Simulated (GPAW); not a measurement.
# O K-edge XANES of Sr2Ti2O5 (Cmmm), part 3 of 4

How do site, polarisation and core hole shape the O K edge of Sr2Ti2O5 (Cmmm)?

GPAW 26.7.0; X-ray absorption from dipole matrix elements to empty bands, plane-wave PAW LDA+U.

So far. Step 4 (Spectrum without a core hole, O atom 6): Main maxima below 24 eV (height): 1.5 eV (1.79), 5.1 eV (2.17), 12.2 eV (1.20) and 18.0 eV (0.84). 

## (6) Spectrum with XCH, O atom 5

The holes are 6.8 Å apart. In GPAW the data set carries the hole's charge, so charge=0 means a charged cell and charge=-1 a neutral one. The excited electron is kept in the cell, where it fills the lowest empty states and screens the hole. After the field has converged, empty bands are computed with the density fixed and the dipole matrix elements are summed.

Input file xas.py:

```python
import numpy as np
from ase import Atoms
from ase.parallel import parprint, paropen
from gpaw import GPAW, PW, FermiDirac, Mixer, MixerDif, setup_paths
from gpaw.test import gen
setup_paths.insert(0, '.')
gen('O', name='fch1s', xcname='LDA', corehole=(1, 0, 1), write_xml=True)
from gpaw.mpi import world
world.barrier()

atoms = Atoms('Sr4Ti4O10',
    cell=[[3.90773, -3.975337, 3.940037],
     [3.90773, 3.975337, 3.940037],
     [-3.90773, 3.975337, 3.940037]],
    scaled_positions=[[0.746496, 0.753504, 0.5],
     [0.246496, 0.753504, 0],
     [0.253504, 0.246496, 0.5],
     [0.753504, 0.246496, 0],
     [0.25, 0.249601, 0.000399],
     [0.75, 0.249601, 0.500399],
     [0.25, 0.750399, 0.499601],
     [0.75, 0.750399, 0.999601],
     [0.25, 0, 0.25],
     [0.75, 0, 0.75],
     [0, 0.274803, 0.725197],
     [0.5, 0.274803, 0.225197],
     [0, 0.725197, 0.274803],
     [0.5, 0.725197, 0.774803],
     [0.5, 0, 0],
     [0, 0, 0.5],
     [0, 0.5, 0],
     [0.5, 0.5, 0.5]],
    pbc=True)
atoms.calc = calc = GPAW(legacy_gpaw=True, mode=PW(500, force_complex_dtype=True), xc='LDA', setups={'Ti': ':d,3', 8: 'fch1s'},
    kpts={'size': (3, 3, 3), 'gamma': True}, occupations=FermiDirac(0.1),
    charge=-1, mixer=Mixer(0.05, 8, 50), maxiter=150,
    convergence={'density': 0.0001, 'eigenstates': 1e-6}, txt='scf.txt')
energy = atoms.get_potential_energy() + calc.get_reference_energy()
ef = calc.get_fermi_level()
out = dict(energy=energy, fermi=ef, forces=atoms.get_forces().tolist())
parprint(f'all-electron energy {energy:.4f} eV, Fermi level {ef:.4f} eV')
ev = np.array([[calc.get_eigenvalues(k, s) for k in range(len(calc.get_ibz_k_points()))] for s in range(calc.get_number_of_spins())])
out['homo'], out['lumo'], out['counts'] = ev[ev < ef].max(), ev[ev > ef].min(), sorted(set((ev < ef).sum((0, 2)).tolist()))
out['filled'] = (ev[:, 0] < ef).sum(1).tolist()

from ase.units import Ha
from gpaw.xas import dipole_matrix_elements
nb = int(calc.get_number_of_electrons() / 2) + 168
top, nb = nb, nb + 8 + nb // 12
nscf = calc.fixed_density(kpts={'size': (4, 4, 4), 'gamma': True}, nbands=nb,
    convergence={'bands': top, 'eigenstates': 5e-3}, maxiter=60, txt='nscf.txt')
cell = atoms.cell.array
ops = [cell.T @ U.T @ np.linalg.inv(cell.T) for U in nscf.wfs.kd.symmetry.op_scc]
E = np.arange(-6, 34, 0.1)
fwhm = np.interp(E, [4, 25], [0.9, 3.5])
Y, X, zero, highest = 0, 0, 1e9, 1e9
for spin in range(nscf.get_number_of_spins()):
    wfs = nscf.wfs
    mine = wfs.bd.get_slice()  # this rank's bands
    A = dipole_matrix_elements(wfs.setups[8])
    eps = np.zeros((wfs.kd.nibzkpts, nb))
    d = np.zeros((3, A.shape[1], wfs.kd.nibzkpts, nb), complex)
    for kpt in wfs.kpt_u:
        if kpt.s == spin and 8 in kpt.P_ani:
            eps[kpt.k, mine] = kpt.eps_n * Ha
            d[:, :, kpt.k, mine] = (kpt.weight * wfs.nspins / 2) ** 0.5 * np.inner(A, kpt.P_ani[8])
    world.sum(eps)
    world.sum(d)
    T = np.einsum('amkn,bmkn->abkn', d, d.conj()).real
    T = sum(np.einsum('ai,ijkn,bj->abkn', R, T, R) for R in ops) / len(ops)
    empty = eps > ef
    zero, highest = min(zero, eps[empty].min()), min(highest, eps[:, top - 1].min())
    lines = [(eps, T, empty)] if spin == 0 else lines + [(eps, T, empty)]
for eps, T, empty in lines:
    f = np.einsum('aakn->akn', T).reshape(3, -1)
    x = eps.ravel() - zero
    w = np.interp(x, E, fwhm) / 2.35482
    g = np.exp(-0.5 * ((E[:, None] - x) / w) ** 2) / (w * (2 * np.pi) ** 0.5)
    Y = Y + (f * empty.ravel()) @ g.T
    X = X + (f * ~empty.ravel()) @ g.T
out.update(E=E.round(2).tolist(), xas=Y.tolist(), xes=X.tolist(), zero=zero, valid=highest - zero, nk=len(eps), nb=nb)
for i in range(0, len(E), 10):
    parprint(f'{E[i]:7.2f}', *(f'{v:10.3e}' for v in Y[:, i]))
import json
with paropen('out.json', 'w') as f:
    json.dump(out, f)
```

The run is started by

```sh
> OMP_NUM_THREADS=1 mpirun -n 4 gpaw python xas.py
```

Numbers of over 12 decimals in the logs are rounded to 6 here.

The log of the run:

```text
Input parameters:
  charge: -1
  convergence: {density: 0.0001,
                eigenstates: 1e-06}
  kpts: {gamma: True,
         size: (3, 3, 3)}
  maxiter: 150
  mixer: {backend: pulay,
          beta: 0.05,
          method: separate,
          nmaxold: 8,
          weight: 50}
  mode: {ecut: 500.0,
         force_complex_dtype: True,
         name: pw}
  occupations: {fixmagmom: False,
                name: fermi-dirac,
                width: 0.1}
  setups: {8: fch1s,
           Ti: :d,3}

Initialize ...

[... PAW data sets ...]

Reference energy: -458011.150450  # eV

Spin-paired calculation

[... convergence settings ...]
Symmetries present (total): 4
  [... symmetry matrices ...]

27 k-points: 3 x 3 x 3 Monkhorst-Pack grid
8 k-points in the irreducible part of the Brillouin zone
       k-points in crystal coordinates                weights
   0:     0.00000000    0.00000000    0.00000000          1/27
   1:     0.33333333   -0.33333333   -0.33333333          2/27
   2:     0.33333333    0.00000000   -0.33333333          4/27
   3:     0.33333333    0.00000000    0.00000000          4/27
   4:     0.33333333    0.00000000    0.33333333          8/27
   5:     0.33333333    0.33333333   -0.33333333          2/27
   6:     0.33333333    0.33333333    0.00000000          4/27
   7:     0.33333333    0.33333333    0.33333333          2/27

Wave functions: Plane wave expansion
  Cutoff energy: 500.000 eV
  Number of coefficients (min, max): 6198, 6239
  Pulay-stress correction: 0.000000 eV/Ang^3 (de/decut=0.000000)
  Using FFTW library
  Wavefunction extrapolation:
    Improved wavefunction reuse through dual PAW basis

Occupation numbers: Fermi-Dirac:
  width: 0.1000  # eV

Eigensolver
   Davidson(niter=2)

Densities:
  Coarse grid: 36*36*36 grid
  Fine grid: 72*72*72 grid
  Total Charge: 0.000000

Density mixing:
  Method: separate
  Backend: pulay
  Linear mixing parameter: 0.05
  old densities: 8
  Width of damping distribution: 1.1
  Damping of long wavelength oscillations: 50

[... Hamiltonian set-up ...]
Number of atoms: 18
Number of atomic orbitals: 112
Number of bands in calculation: 94
Number of valence electrons: 149
Bands to converge: occupied

... initialized

Initializing position-dependent things.

Density initialized from atomic densities
Creating initial wave functions:
  94 bands from LCAO basis set

                    Ti

                    O
                        Sr

                    Ti
                   O
           O O    TiO
              Sr        Sr

                  O
         O         O Sr
             O    Ti
                 O

Atomic positions and initial magnetic moments

Positions:
   0 Sr     3.907730    2.015528    7.880074    ( 0.0000,  0.0000,  0.0000)
   1 Sr     3.907730    2.015528    3.940037    ( 0.0000,  0.0000,  0.0000)
   2 Sr     0.000000    1.959809    3.940037    ( 0.0000,  0.0000,  0.0000)
   3 Sr     3.907730   -2.015528    3.940037    ( 0.0000,  0.0000,  0.0000)
   4 Ti     1.950747   -0.000000    1.970018    ( 0.0000,  0.0000,  0.0000)
   5 Ti     1.950747   -0.000000    5.910055    ( 0.0000,  0.0000,  0.0000)
   6 Ti     1.956983    3.975337    5.910055    ( 0.0000,  0.0000,  0.0000)
[...]
15 O     -1.953865    1.987669    1.970018    ( 0.0000,  0.0000,  0.0000)
  16 O      1.953865    1.987669    1.970018    ( 0.0000,  0.0000,  0.0000)
  17 O      1.953865    1.987669    5.910055    ( 0.0000,  0.0000,  0.0000)

Unit cell:
           periodic     x           y           z      points  spacing
  1. axis:    yes    3.907730   -3.975337    3.940037    36     0.1555
  2. axis:    yes    3.907730    3.975337    3.940037    36     0.1548
  3. axis:    yes   -3.907730    3.975337    3.940037    36     0.1541

  Lengths:   6.826240   6.826240   6.826240
  Angles:   69.843502 109.493719  71.233574

Effective grid spacing dv^(1/3) = 0.1738

iter:   1  -174.539849
iter:   2  -168.578559   -0.61  -1.02
iter:   3  -157.868399   -0.57  -1.09
iter:   4  -154.895826   -0.68  -1.26
iter:   5  -155.412805   -1.69  -1.41
iter:   6  -154.400015   -1.86  -1.42
iter:   7  -154.126651   -1.81  -1.50
iter:   8  -153.992358   -1.95  -1.69
iter:   9  -154.123867   -1.34  -1.97
iter:  10  -153.904857   -2.68  -2.00
iter:  11  -153.839910   -2.72  -2.27
iter:  12  -153.849804c  -3.20  -2.54
iter:  13  -153.836531c  -3.49  -2.59
iter:  14  -153.832612c  -3.77  -2.83
iter:  15  -153.833369c  -4.35  -3.13
iter:  16  -153.833497c  -4.75  -3.30
iter:  17  -153.833953c  -5.18  -3.43
iter:  18  -153.834244c  -5.02  -3.52
iter:  19  -153.834358c  -5.81  -3.77
iter:  20  -153.834523c  -6.14c -3.85
iter:  21  -153.834522c  -6.47c -3.91
iter:  22  -153.834567c  -6.69c -3.95
iter:  23  -153.834757c  -6.05c -4.04c

Converged after 23 iterations.

Dipole moment: (0.057783, -0.058782, -0.452434) |e|*Ang

Energy contributions relative to reference atoms: (reference = -458011.150450)

Kinetic:       +101.915837
Potential:     -113.639038
External:        +0.000000
XC:            -141.488234
Entropy (-ST):   -0.230354
Local:           -0.508145
SIC:             +0.000000
--------------------------
Free energy:   -153.949934
Extrapolated:  -153.834757

Showing only first 2 kpts
 Kpt  Band  Eigenvalues  Occupancy
  0    72      7.60001    1.99982
  0    73      7.92895    1.99528
  0    74      8.30785    1.81065
  0    75      8.33162    1.76579

  1    72      7.53875    1.99990
  1    73      8.12365    1.96739
  1    74      8.60269    0.66786
[...]
Fermi level: 8.53364

No gap
No difference between direct/indirect transitions

Forces in eV/Ang:
  0 Sr    0.00000   -0.56300    0.50903
  1 Sr    0.00000   -0.56300   -0.50903
  2 Sr    0.00000    0.56300    0.50903
  3 Sr    0.00000    0.56300   -0.50903
  4 Ti    3.85668    0.00000   -0.00000
  5 Ti    0.21334    0.00000    0.00000
  6 Ti   -3.85668    0.00000   -0.00000
[...]
15 O     0.46861   -0.38209    0.00000
 16 O    -0.46861   -0.38209    0.00000
 17 O     0.46861    0.38209    0.00000
Scalar-relativistic atomic LDA calculation for O (Oxygen, Z=8)
Core hole in 1s state (1s occupation: 1.0)
300 radial gridpoints.
|------------------------------------------------|
|------------------------------------------------|
[... the atom generator's iteration count ...]

Energy contributions:
-------------------------
Kinetic:      +54.046737
XC:            -5.876031
Potential:   -102.458324
-------------------------
Total:        -54.287618

state      eigenvalue         ekin         rmax
-----------------------------------------------
1s^1.0 :   -21.731873    30.611423        0.127
2s^2.0 :    -1.594915     4.066245        0.801
2p^4.0 :    -1.067100     3.825706        0.682
-----------------------------------------------
(units: Bohr and Hartree)

Generating PAW setup
Kinetic energy of the core from tauc = 30.636371
Cutoffs:
rc(s)=1.300
rc(p)=1.130
rc(d)=1.170
rc(vbar)=1.300
rc(comp)=1.260
rc(nct)=1.300

Kinetic energy of the core states: 30.611423
Charge: 1.0
Core electrons: 1.0
Valence electrons: 6.0
Pseudo-core charge: 0.000198
Shape function alpha=6.299
Pseudo-electron charge 5.280306
state    eigenvalue         norm
--------------------------------
2s(2) :    -1.594915     1.065643
*s    :    -0.594915
2p(4) :    -1.067100     0.787205
*p    :    -0.067100
*d    :     0.000000
--------------------------------

Diagonalizing with gridspacing h=0.050

state   all-electron     PAW
-------------------------------
2s:      -1.594915    -1.596334
2p:      -1.067100    -1.073375
*d:                   -0.060686
*f:                   -0.013559
-------------------------------
all-electron energy -458164.9852 eV, Fermi level 8.5336 eV
[...]
31.00  5.836e-05  5.853e-05  7.058e-05
  32.00  7.192e-05  6.677e-05  6.810e-05
  33.00  9.377e-05  7.004e-05  6.352e-05
```

Run time: 3.5 min. Hardware: 4 MPI ranks of Intel Xeon Platinum 8488C (Sapphire Rapids), shared host; peak memory 0.62 GiB.

The O K spectrum, O atom 5, excited-electron core hole (neutral cell) (energy from the lowest empty level; intensity scaled to a mean of 1 over the first 20 eV; polarised curves are means over the symmetry-equivalent atoms):

```tsv
E (eV)	isotropic	ε ∥ x	ε ∥ y	ε ∥ z
-2.0	0.00	0.00	0.00	0.00
-0.5	0.08	0.03	0.19	0.03
1.0	1.44	0.49	1.01	2.81
2.5	1.49	2.51	0.91	1.03
4.0	1.62	1.45	1.50	1.90
5.5	1.01	1.01	1.19	0.82
7.0	0.62	0.20	0.98	0.69
8.5	0.75	0.25	0.98	1.03
10.0	1.13	1.65	0.92	0.83
11.5	1.70	3.27	1.03	0.81
13.0	0.68	1.16	0.44	0.45
14.5	0.32	0.47	0.25	0.24
16.0	0.56	0.41	0.70	0.55
17.5	0.89	0.45	1.12	1.09
19.0	0.94	0.39	1.13	1.30
20.5	0.71	0.35	0.88	0.89
22.0	0.56	0.34	0.68	0.64
23.5	0.52	0.34	0.60	0.63
25.0	0.57	0.44	0.60	0.69
26.5	0.68	0.66	0.64	0.75
28.0	0.78	0.82	0.68	0.84
29.5	0.86	0.84	0.74	1.00
31.0	0.97	0.90	0.91	1.09
```

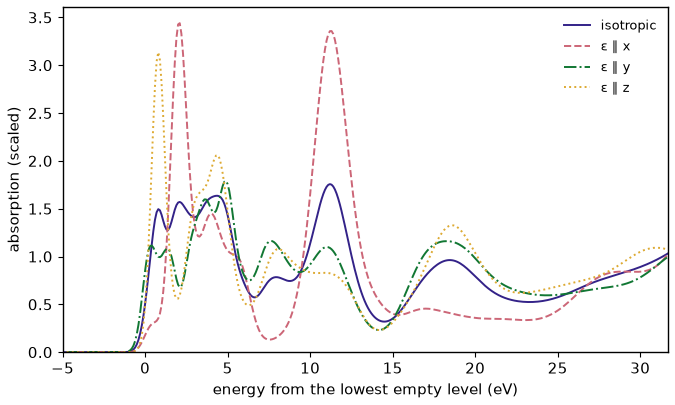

The O K edge, O atom 5, excited-electron core hole (neutral cell): main maxima at 2.1, 4.4 and 11.2 eV.

Main maxima below 24 eV (height): 0.8 eV (1.50), 2.1 eV (1.57), 4.4 eV (1.64), 7.9 eV (0.78), 11.2 eV (1.76) and 18.5 eV (0.96). 

The total-energy difference is 534.91 eV. One term is added: -8.83 eV, since the hole is spin-paired here and a spin-polarised one costs that much less in the free atom (computed apart). The photon energy is then 526.08 eV. The functional leaves an error in such absolute values: in the free atom LDA prices this hole 4.1 eV below PBE (computed apart), and PBE is itself good to a few eV.

## (7) Spectrum with XCH, O atom 6

The holes are 6.8 Å apart. The excited electron is kept in the cell, where it fills the lowest empty states and screens the hole. After the field has converged, empty bands are computed with the density fixed and the dipole matrix elements are summed.

xas.py: that of step 6 with these lines changed.

```diff
@@ -33,3 +33,3 @@
     pbc=True)
-atoms.calc = calc = GPAW(legacy_gpaw=True, mode=PW(500, force_complex_dtype=True), xc='LDA', setups={'Ti': ':d,3', 8: 'fch1s'},
+atoms.calc = calc = GPAW(legacy_gpaw=True, mode=PW(500, force_complex_dtype=True), xc='LDA', setups={'Ti': ':d,3', 10: 'fch1s'},
     kpts={'size': (3, 3, 3), 'gamma': True}, occupations=FermiDirac(0.1),
@@ -59,3 +59,3 @@
     mine = wfs.bd.get_slice()  # this rank's bands
-    A = dipole_matrix_elements(wfs.setups[8])
+    A = dipole_matrix_elements(wfs.setups[10])
     eps = np.zeros((wfs.kd.nibzkpts, nb))
@@ -63,5 +63,5 @@
     for kpt in wfs.kpt_u:
-        if kpt.s == spin and 8 in kpt.P_ani:
+        if kpt.s == spin and 10 in kpt.P_ani:
             eps[kpt.k, mine] = kpt.eps_n * Ha
-            d[:, :, kpt.k, mine] = (kpt.weight * wfs.nspins / 2) ** 0.5 * np.inner(A, kpt.P_ani[8])
+            d[:, :, kpt.k, mine] = (kpt.weight * wfs.nspins / 2) ** 0.5 * np.inner(A, kpt.P_ani[10])
     world.sum(eps)
```

The log of the run:

```text
Input parameters:
  charge: -1
  convergence: {density: 0.0001,
                eigenstates: 1e-06}
  kpts: {gamma: True,
         size: (3, 3, 3)}
  maxiter: 150
  mixer: {backend: pulay,
          beta: 0.05,
          method: separate,
          nmaxold: 8,
          weight: 50}
  mode: {ecut: 500.0,
         force_complex_dtype: True,
         name: pw}
  occupations: {fixmagmom: False,
[...]
*p    :    -0.067100
*d    :     0.000000
--------------------------------

Diagonalizing with gridspacing h=0.050

state   all-electron     PAW
-------------------------------
2s:      -1.594915    -1.596334
2p:      -1.067100    -1.073375
*d:                   -0.060686
*f:                   -0.013559
-------------------------------
all-electron energy -458165.0791 eV, Fermi level 8.5315 eV
[...]
32.00  5.191e-05  7.393e-05  8.120e-05
  33.00  4.529e-05  6.405e-05  8.993e-05
[key lines of the parts left out:]
Converged after 20 iterations.
Dipole moment: (-0.410959, 0.007946, 0.007876) |e|*Ang
Free energy:   -154.041641
Fermi level: 8.53147
```

The job ended after 3.3 min (4 MPI ranks; peak memory 0.62 GiB; 13 min of CPU time).

The O K spectrum, O atom 6, excited-electron core hole (neutral cell) (energy from the lowest empty level; intensity scaled to a mean of 1 over the first 20 eV; polarised curves are means over the symmetry-equivalent atoms):

```tsv
E (eV)	isotropic	ε ∥ x	ε ∥ y	ε ∥ z
-2.0	0.00	0.00	0.00	0.00
-0.5	0.11	0.27	0.05	0.01
1.0	1.52	2.25	2.06	0.25
2.5	0.80	0.77	0.25	1.37
4.0	2.42	1.52	2.05	3.69
5.5	1.43	1.68	1.90	0.70
7.0	0.46	0.51	0.68	0.17
8.5	0.69	0.52	0.74	0.82
10.0	1.31	0.72	0.86	2.35
11.5	1.13	0.97	0.86	1.55
13.0	0.75	0.71	0.63	0.90
14.5	0.54	0.39	0.60	0.63
16.0	0.79	0.58	1.12	0.67
17.5	0.90	0.99	1.05	0.66
19.0	0.80	1.19	0.76	0.47
20.5	0.62	0.87	0.64	0.34
22.0	0.54	0.73	0.56	0.34
23.5	0.58	0.80	0.54	0.39
25.0	0.68	0.90	0.62	0.52
26.5	0.79	0.92	0.73	0.72
28.0	0.87	0.88	0.85	0.88
29.5	0.96	0.88	1.03	0.96
31.0	1.06	0.88	1.18	1.11
```

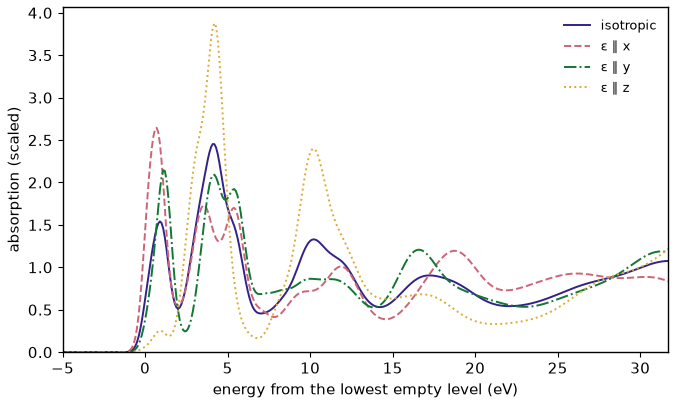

The O K edge, O atom 6, excited-electron core hole (neutral cell): main maxima at 0.9, 4.1 and 10.2 eV.

Main maxima below 24 eV (height): 0.9 eV (1.54), 4.1 eV (2.45), 10.2 eV (1.33) and 17.2 eV (0.90). 

The total-energy difference is 534.82 eV. With the free-atom term of -8.83 eV for this edge, the photon energy is 525.99 eV.

## (8) Spectrum with XCH, O atom 8

The holes are 6.8 Å apart. The excited electron is kept in the cell, where it fills the lowest empty states and screens the hole. After the field has converged, empty bands are computed with the density fixed and the dipole matrix elements are summed.

The absorber has 2 Ti at 1.99 Å (linear, site symmetry 2/m).

xas.py: that of step 7 with these lines changed.

```diff
@@ -33,3 +33,3 @@
     pbc=True)
-atoms.calc = calc = GPAW(legacy_gpaw=True, mode=PW(500, force_complex_dtype=True), xc='LDA', setups={'Ti': ':d,3', 10: 'fch1s'},
+atoms.calc = calc = GPAW(legacy_gpaw=True, mode=PW(500, force_complex_dtype=True), xc='LDA', setups={'Ti': ':d,3', 14: 'fch1s'},
     kpts={'size': (3, 3, 3), 'gamma': True}, occupations=FermiDirac(0.1),
@@ -59,3 +59,3 @@
     mine = wfs.bd.get_slice()  # this rank's bands
-    A = dipole_matrix_elements(wfs.setups[10])
+    A = dipole_matrix_elements(wfs.setups[14])
     eps = np.zeros((wfs.kd.nibzkpts, nb))
@@ -63,5 +63,5 @@
     for kpt in wfs.kpt_u:
-        if kpt.s == spin and 10 in kpt.P_ani:
+        if kpt.s == spin and 14 in kpt.P_ani:
             eps[kpt.k, mine] = kpt.eps_n * Ha
-            d[:, :, kpt.k, mine] = (kpt.weight * wfs.nspins / 2) ** 0.5 * np.inner(A, kpt.P_ani[10])
+            d[:, :, kpt.k, mine] = (kpt.weight * wfs.nspins / 2) ** 0.5 * np.inner(A, kpt.P_ani[14])
     world.sum(eps)
```

The log of the run:

```text
Input parameters:
  charge: -1
  convergence: {density: 0.0001,
                eigenstates: 1e-06}
  kpts: {gamma: True,
         size: (3, 3, 3)}
  maxiter: 150
  mixer: {backend: pulay,
          beta: 0.05,
          method: separate,
          nmaxold: 8,
          weight: 50}
  mode: {ecut: 500.0,
         force_complex_dtype: True,
         name: pw}
  occupations: {fixmagmom: False,
[...]
*p    :    -0.067100
*d    :     0.000000
--------------------------------

Diagonalizing with gridspacing h=0.050

state   all-electron     PAW
-------------------------------
2s:      -1.594915    -1.596334
2p:      -1.067100    -1.073375
*d:                   -0.060686
*f:                   -0.013559
-------------------------------
all-electron energy -458165.1381 eV, Fermi level 8.5176 eV
[...]
32.00  5.696e-05  7.589e-05  7.541e-05
  33.00  5.274e-05  8.775e-05  6.757e-05
[key lines of the parts left out:]
Converged after 26 iterations.
Dipole moment: (0.000000, -0.000000, 0.000000) |e|*Ang
Free energy:   -154.121904
Fermi level: 8.51758
```

Elapsed: 6 min, on 4 MPI ranks; peak memory 0.81 GiB; 24 min of CPU time.

The O K spectrum, O atom 8, excited-electron core hole (neutral cell) (energy from the lowest empty level; intensity scaled to a mean of 1 over the first 20 eV; polarised curves are means over the symmetry-equivalent atoms):

```tsv
E (eV)	isotropic	ε ∥ x	ε ∥ y	ε ∥ z
-2.0	0.00	0.00	0.00	0.00
-0.5	0.11	0.28	0.01	0.04
1.0	1.30	1.94	0.09	1.88
2.5	0.64	0.43	1.23	0.25
4.0	2.40	1.49	3.53	2.17
5.5	1.54	1.90	0.87	1.84
7.0	0.48	0.62	0.11	0.69
8.5	0.65	0.51	0.70	0.74
10.0	1.20	0.67	2.14	0.79
11.5	1.16	0.90	1.80	0.78
13.0	0.78	0.62	1.07	0.64
14.5	0.62	0.48	0.73	0.65
16.0	0.92	0.97	0.66	1.12
17.5	0.93	1.23	0.62	0.95
19.0	0.76	1.03	0.42	0.84
20.5	0.60	0.74	0.32	0.73
22.0	0.52	0.62	0.34	0.60
23.5	0.51	0.62	0.42	0.50
25.0	0.59	0.70	0.54	0.53
26.5	0.70	0.76	0.67	0.67
28.0	0.80	0.84	0.74	0.84
29.5	0.93	0.95	0.81	1.04
31.0	1.04	0.95	1.00	1.18
```

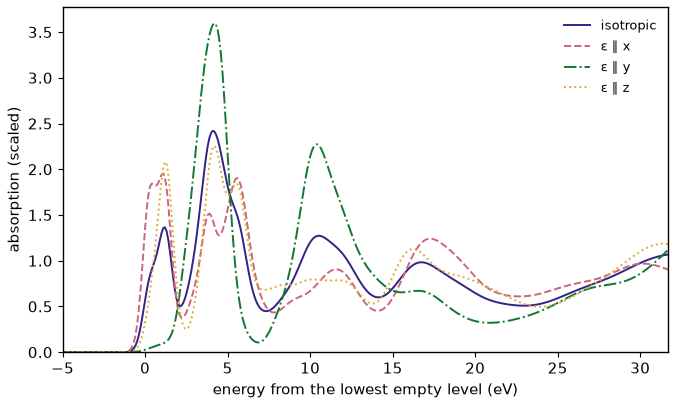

The O K edge, O atom 8, excited-electron core hole (neutral cell): main maxima at 1.2, 4.1 and 10.5 eV.

Main maxima below 24 eV (height): 1.2 eV (1.37), 4.1 eV (2.42), 10.5 eV (1.27) and 16.7 eV (0.98). 

The total-energy difference is 534.76 eV. With the free-atom term of -8.83 eV for this edge, the photon energy is 525.93 eV.

(Part 3 of 4 ends here.)

[Banner, clock and machine lines of the logs are left out without a mark of their own.]

[Logs are printed without paths, hosts, clocks, repeated set-up lines and the standing remarks that a program may print on its own settings, such as how far it seeks lower states.]

[Hosts, paths, dates, database ids (printed as entryN), source tags and the programs' standing remarks are cut or masked in the printed files.]

[Lists of maxima count a maximum above −3 eV only where it reaches 4 % of the highest in the window and stands out from its surroundings by 2 % of it (1.5 % where it reaches 55 %); shoulders and weaker maxima are passed over, and of the rest the first, up to two pre-edge ones and the few strongest are named.]
